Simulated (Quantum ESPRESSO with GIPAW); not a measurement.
# Strain and magnetic shielding in BaTiO₃

BaTiO₃ (space group Pm3̄m, No. 221). GIPAW with PBEsol, as programmed for Quantum ESPRESSO, gave the shielding tensors, with the atoms kept at their places relative to the cell. The cell was strained equally along all axes, from −1.5 to 1.5 %. Lines are parabolas through the points.

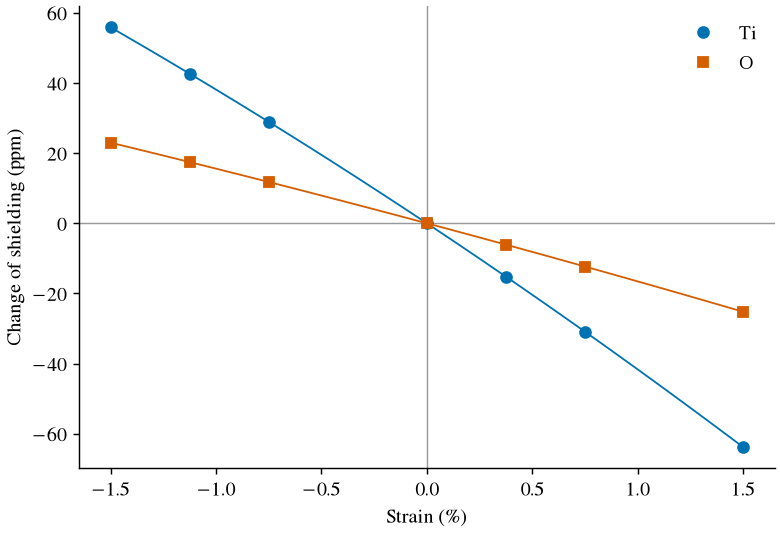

```
strain (%)  mean bond at Ti (Å)  Ti (ppm)  O (ppm)
      −1.5                1.973    −347.3   −339.3
      −1.1                1.980    −360.5   −344.8
      −0.8                1.988    −374.3   −350.5
       0.0                2.003    −403.2   −362.3
       0.4                2.011    −418.4   −368.4
       0.8                2.018    −434.1   −374.6
       1.5                2.033    −467.0   −387.5
```

Ti moves more, by −39.9 ppm for 1 % of strain near zero. Its mean bond grows from 1.973 to 2.033 Å over the series, so a bond longer by 0.01 Å goes with −19.83 ppm of shielding. The shift changes the opposite way, as it counts down from a reference: δ = σ(reference) − σ. Zero strain is the given cell, which needn't be this functional's own rest cell.

Values given without a source come from calculations.

Wall times in the study that this comes from, which may hold more runs than are used here (PBEsol, BaTiO3, 5 atoms, k-mesh 7×7×7, cutoff 60 Ry), all on 4 MPI ranks of Arm Neoverse V1, shared host:

| program | run | runs | wall time |
| --- | --- | --- | --- |
| Quantum ESPRESSO's pw.x | SCF | 7 | 68 s to 2.2 min each |
| Quantum ESPRESSO's gipaw.x | NMR shieldings | 7 | 4.5 to 5 min each |

Each time is that of one step. Some steps read the files of earlier runs, which need not all be listed here.

[This study's Quantum ESPRESSO runs used a patched development version (8.0dev).]
